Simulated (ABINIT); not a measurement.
# Elastic calculation of P (part 1 of 3)

The run: elastic calculation of P (4 atoms in the cell). Method and program: Kohn-Sham DFT of a periodic cell, PBE, PseudoDojo NC SR PBE v0.4.1 standard, no spin polarisation (ABINIT 10.8.3).

The structure derives from a Materials Project entry.

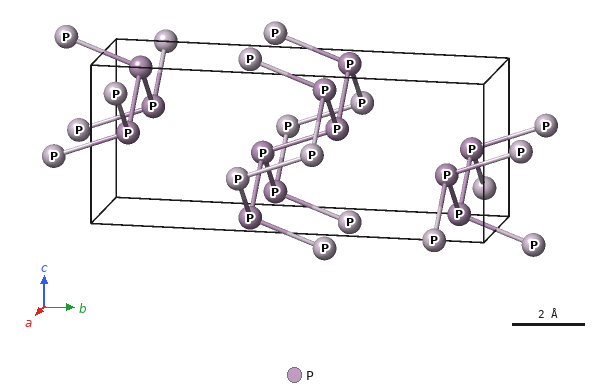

**Figure 1.** The structure as given in the input (ball-and-stick view of the cell 2 times as large as that of the calculation, set on its symmetry axes, seen slightly off an axis; neighbours outside the cell are drawn fainter). An atom can appear more than once, as a periodic image. Near neighbours in the periodic cell (some may lie outside the picture): P has 3 P at 2.23 to 2.26 Å.

### Input file
```
# Datasets
ndtset 2

# Pseudopotentials
pp_dirpath "./"
pseudos "P.upf"

# Structure
acell 11.0695337287 11.0695337287 8.5836017622
rprim
     0.2834920237    -0.9589745943     0.0000000000
     0.2834920237     0.9589745943     0.0000000000
     0.0000000000     0.0000000000     1.0000000000
ntypat 1
znucl 15
natom 4
typat 1 1 1 1
chkprim 0
chksymtnons 0
tolsym 1.0e-6
xred
   0.9055004000   0.0944996000   0.5856328100
   0.0944996000   0.9055004000   0.4143671900
   0.5944996000   0.4055004000   0.0856328100
   0.4055004000   0.5944996000   0.9143671900

# Plane-wave basis
ecut 22.0
ecutsm 0.5

# k points
ngkpt 6 6 4
nshiftk 1
shiftk 0.0 0.0 0.0

# Exchange and correlation
ixc 11

# Bands and occupations
nband 18
occopt 3
tsmear 0.05 eV

# SCF cycle
nstep 80

# Output
prteig 0
prtebands 0
prtwf 0
prtden 0
prtpot 0

# Dataset 1: ground state
kptopt1 1
tolvrs1 1.0e-15
prtwf1 1
tolwfr1 1.0e-14
nbdbuf1 4
nline1 6

# Dataset 2: response at q = 0 to atomic displacements, strain
rfphon2 1
rfstrs2 3
rfatpol2 1 4
rfdir2 1 1 1
getwfk2 1
kptopt2 2
nqpt2 1
qpt2 0.0 0.0 0.0
tolvrs2 1.0e-10
```

### File mrgddb.in
```
merged_DDB
P
2
runo_DS1_DDB
runo_DS2_DDB
```

### File anaddb.abi
```
ddb_filepath "merged_DDB"
output_file "anaddb.abo"
outdata_prefix "ana"
asr 1
chneut 0
dipdip 0
dieflag 0
enunit 0
elaflag 3
instrflag 1
eivec 0
nph1l 1
qph1l 0.0 0.0 0.0 1.0
```

Run on 4 threads of Arm Neoverse V2, 112 GiB of memory available, shared host.

Launched with:
```bash
mpirun --bind-to none -np 4 abinit run.abi > log 2>&1
mrgddb < mrgddb.in > mrgddb.log 2>&1
anaddb anaddb.abi > anaddb.log 2>&1
```

### What the program printed
```
.Version 10.8.3 of ABINIT
 DATASET    1 : space group Cm c a (# 64); Bravais oC (1-face-center ortho.)
================================================================================
 Values of the parameters that define the memory need for DATASET  1.
     intxc =       0    ionmov =       0      iscf =       7    lmnmax =       6
     lnmax =       6     mgfft =      48  mpssoang =       3    mqgrid =    3001
     natom =       4  nloc_mem =       1    nspden =       1   nspinor =       1
    nsppol =       1      nsym =       8    n1xccc =    2501    ntypat =       1
    occopt =       3   xclevel =       2
       mpw =        2838          nfft =       92160          nkpt =          39
================================================================================
================================================================================

 DATASET    2 : space group Cm c a (# 64); Bravais oC (1-face-center ortho.)
================================================================================
 Values of the parameters that define the memory need for DATASET  2 (RF).
     intxc =       0      iscf =       7    lmnmax =       6     lnmax =       6
     mgfft =      48  mpssoang =       3    mqgrid =    3001     natom =       4
  nloc_mem =       1    nspden =       1   nspinor =       1    nsppol =       1
      nsym =       8    n1xccc =    2501    ntypat =       1    occopt =       3
   xclevel =       2
      nfft =       92160          nkpt =          76
================================================================================
================================================================================

--------------------------------------------------------------------------------
------------- Echo of variables that govern the present computation ------------
--------------------------------------------------------------------------------
 -outvars: echo values of preprocessed input variables --------
            acell      1.1069533729E+01  1.1069533729E+01  8.5836017622E+00 Bohr
              amu      3.09737620E+01
          chkprim           0
      chksymtnons           0
             ecut      2.20000000E+01 Hartree
           ecutsm      5.00000000E-01 Hartree
           getwfk1          0
           getwfk2          1
                       outvar_i_n : Printing only first  50 k-points.
              ixc          11
           jdtset        1    2
                       outvar_i_n : Printing only first  50 k-points.
           kptopt1          1
           kptopt2          2
         kptrlatt        6    0    0      0    6    0      0    0    4
          kptrlen      3.43344070E+01
            natom           4
            nband1         18
            nband2         18
           nbdbuf1          4
           nbdbuf2          2
           ndtset           2
            ngfft          48      48      40
             nkpt1         39
             nkpt2         76
            nline1          6
            nline2          4
             nqpt1          0
             nqpt2          1
            nstep          80
             nsym           8
           ntypat           1
                       prtocc : prtvol=0, do not print more k-points.
           occopt           3
        optdriver1          0
        optdriver2          1
           prtden           0
        prtebands           0
           prteig           0
            prtwf1          1
            prtwf2          0
           rfphon1          0
           rfphon2          1
           rfstrs1          0
           rfstrs2          3
            rprim      2.8349202370E-01 -9.5897459430E-01  0.0000000000E+00
                       2.8349202370E-01  9.5897459430E-01  0.0000000000E+00
                       0.0000000000E+00  0.0000000000E+00  1.0000000000E+00
          spgroup          64
           tolsym      1.00000000E-06
           tolvrs1     1.00000000E-15
           tolvrs2     1.00000000E-10
           tolwfr1     1.00000000E-14
           tolwfr2     0.00000000E+00
           tsmear      1.83746611E-03 Hartree
            typat      1  1  1  1
                       outvars : Printing only first  50 k-points.
           xangst      1.6606239789E+00 -4.5557391017E+00  2.6600885446E+00
                       1.6606239789E+00  4.5557391017E+00  1.8821578924E+00
                       1.6606239789E+00 -1.0616895145E+00  3.8896532611E-01
                       1.6606239789E+00  1.0616895145E+00  4.1532811108E+00
            xcart      3.1381245182E+00 -8.6090992034E+00  5.0268388199E+00
                       3.1381245182E+00  8.6090992034E+00  3.5567629423E+00
                       3.1381245182E+00 -2.0063024132E+00  7.3503793882E-01
                       3.1381245182E+00  2.0063024132E+00  7.8485638234E+00
             xred      9.0550040000E-01  9.4499600000E-02  5.8563281000E-01
                       9.4499600000E-02  9.0550040000E-01  4.1436719000E-01
                       5.9449960000E-01  4.0550040000E-01  8.5632810000E-02
                       4.0550040000E-01  5.9449960000E-01  9.1436719000E-01
            znucl       15.00000

================================================================================

 chkinp: Checking input parameters for consistency, jdtset=   1.

 chkinp: Checking input parameters for consistency, jdtset=   2.

================================================================================
== DATASET  1 ==================================================================

--- !DatasetInfo
iteration_state: {dtset: 1, }
dimensions: {natom: 4, nkpt: 39, mband: 18, nsppol: 1, nspinor: 1, nspden: 1, mpw: 2838, }
cutoff_energies: {ecut:  22.0, pawecutdg:  -1.0, }
electrons: {nelect:   2.00000000E+01, charge:   0.00000000E+00, occopt:   3.00000000E+00, tsmear:   1.83746611E-03, }
meta: {optdriver: 0, ionmov: 0, optcell: 0, iscf: 7, paral_kgb: 0, }
...

 Exchange-correlation functional for the present dataset will be:
  GGA: Perdew-Burke-Ernzerhof functional - ixc=11
  J.P.Perdew, K.Burke, M.Ernzerhof, PRL 77, 3865 (1996)

 Real(R)+Recip(G) space primitive vectors, cartesian coordinates (Bohr,Bohr^-1):
 R(1)=  3.1381245-10.6154016  0.0000000  G(1)=  0.1593308 -0.0471014  0.0000000
 R(2)=  3.1381245 10.6154016  0.0000000  G(2)=  0.1593308  0.0471014  0.0000000
 R(3)=  0.0000000  0.0000000  8.5836018  G(3)=  0.0000000  0.0000000  0.1165012
 Unit cell volume ucvol=  5.7188164E+02 bohr^3
 Angles (23,13,12)=  9.00000000E+01  9.00000000E+01  1.47062539E+02 degrees

 getcut: wavevector=  0.0000  0.0000  0.0000  ngfft=  48  48  40
         ecut(hartree)=     22.000   => boxcut(ratio)=   2.05381

--- Pseudopotential description ------------------------------------------------
- pspini: atom type   1  psp file is ./P.upf
  15.00000   5.00000  171031                  znucl, zion, pspdat
12 -101130 2 -1 1298                          pspcod,pspxc,lmax,lloc,mmax
     nproj     2     2     2

   6.44728337E+02                                ecore*ucvol(ha*bohr**3)
--------------------------------------------------------------------------------

================================================================================

--- !BeginCycle
iteration_state: {dtset: 1, }
solver: {iscf: 7, nstep: 80, nline: 6, wfoptalg: 0, }
tolerances: {tolwfr: 1.00E-14, tolvrs: 1.00E-15, }
...

     iter   Etot(hartree)      deltaE(h)  residm     vres2
 ETOT  1  -27.682377670709    -2.768E+01 7.542E-03 1.057E+01
 ETOT  2  -27.697979281017    -1.560E-02 1.259E-07 2.032E-01
 ETOT  3  -27.697998729136    -1.945E-05 3.410E-07 8.534E-03
 ETOT  4  -27.697999401596    -6.725E-07 1.174E-08 3.648E-04
 ETOT  5  -27.697999428890    -2.729E-08 5.526E-10 4.264E-05
 ETOT  6  -27.697999432209    -3.319E-09 5.652E-11 5.512E-07
 ETOT  7  -27.697999432241    -3.230E-11 8.187E-13 4.355E-08
 ETOT  8  -27.697999432244    -2.416E-12 3.450E-14 1.605E-09
 ETOT  9  -27.697999432244    -7.283E-13 9.536E-15 2.782E-10
 ETOT 10  -27.697999432244     1.492E-13 9.473E-15 5.427E-11
 ETOT 11  -27.697999432244    -3.197E-14 9.752E-15 1.606E-12
 ETOT 12  -27.697999432244    -9.948E-14 9.854E-15 1.419E-14
 ETOT 13  -27.697999432244    -2.451E-13 9.861E-15 7.342E-17

 At SCF step   13  max residual=  9.86E-15 < tolwfr=  1.00E-14 AND vres2   =  7.34E-17 < tolvrs=  1.00E-15 =>converged.

 Cartesian components of stress tensor (hartree/bohr^3)
  sigma(1 1)= -1.71804868E-08  sigma(3 2)=  0.00000000E+00
  sigma(2 2)=  7.07894765E-09  sigma(3 1)=  0.00000000E+00
  sigma(3 3)=  9.17919603E-09  sigma(2 1)=  0.00000000E+00

--- !ResultsGS
iteration_state: {dtset: 1, }
comment   : Summary of ground state results
lattice_vectors:
- [  3.1381245, -10.6154016,   0.0000000, ]
- [  3.1381245,  10.6154016,   0.0000000, ]
- [  0.0000000,   0.0000000,   8.5836018, ]
lattice_lengths: [  11.06953,   11.06953,    8.58360, ]
lattice_angles: [ 90.000,  90.000, 147.063, ] # degrees, (23, 13, 12)
lattice_volume:   5.7188164E+02
convergence: {deltae: -2.451E-13, res2:  7.342E-17, residm:  9.861E-15, diffor: null, }
etotal    :  -2.76979994E+01
entropy   :   0.00000000E+00
fermie    :   1.78697282E-01
cartesian_stress_tensor: # hartree/bohr^3
- [ -1.71804868E-08,   0.00000000E+00,   0.00000000E+00, ]
- [  0.00000000E+00,   7.07894765E-09,   0.00000000E+00, ]
- [  0.00000000E+00,   0.00000000E+00,   9.17919603E-09, ]
pressure_GPa:   9.0454E-06
xred      :
- [  9.0550E-01,   9.4500E-02,   5.8563E-01,  P]
- [  9.4500E-02,   9.0550E-01,   4.1437E-01,  P]
- [  5.9450E-01,   4.0550E-01,   8.5633E-02,  P]
- [  4.0550E-01,   5.9450E-01,   9.1437E-01,  P]
cartesian_forces: # hartree/bohr
- [  3.73556329E-23,  -7.65131787E-07,   9.79475162E-07, ]
- [  3.94441371E-23,   7.65131787E-07,  -9.79475162E-07, ]
- [  9.76028339E-23,   7.65131787E-07,   9.79475162E-07, ]
- [ -1.74402604E-22,  -7.65131787E-07,  -9.79475162E-07, ]
force_length_stats: {min:   1.24289913E-06, max:   1.24289913E-06, mean:   1.24289913E-06, }
...

 Integrated electronic density in atomic spheres:
 ------------------------------------------------
 Atom  Sphere_radius  Integrated_density
    1        2.00000          2.75102289
    2        2.00000          2.75102289
    3        2.00000          2.75102289
    4        2.00000          2.75102289
================================================================================

 ----iterations are completed or convergence reached----

 Mean square residual over all n,k,spin=   32.548E-16; max=  98.610E-16
 reduced coordinates (array xred) for    4 atoms
       0.905500400000      0.094499600000      0.585632810000
       0.094499600000      0.905500400000      0.414367190000
       0.594499600000      0.405500400000      0.085632810000
       0.405500400000      0.594499600000      0.914367190000
 rms dE/dt=  8.2184E-06; max dE/dt=  8.4074E-06; dE/dt below (all hartree)
    1      -0.000008122181      0.000008122181     -0.000008407425
    2       0.000008122181     -0.000008122181      0.000008407425
    3       0.000008122181     -0.000008122181     -0.000008407425
    4      -0.000008122181      0.000008122181      0.000008407425

 cartesian coordinates (angstrom) at end:
    1      1.66062397886206    -4.55573910173049     2.66008854457857
    2      1.66062397886206     4.55573910173049     1.88215789236299
    3      1.66062397886206    -1.06168951453042     0.38896532610779
    4      1.66062397886206     1.06168951453042     4.15328111083377

 cartesian forces (hartree/bohr) at end:
    1      0.00000000000000    -0.00000076513179     0.00000097947516
    2      0.00000000000000     0.00000076513179    -0.00000097947516
    3      0.00000000000000     0.00000076513179     0.00000097947516
    4     -0.00000000000000    -0.00000076513179    -0.00000097947516
 frms,max,avg= 7.1758815E-07 9.7947516E-07   0.000E+00  0.000E+00  0.000E+00 h/b
```
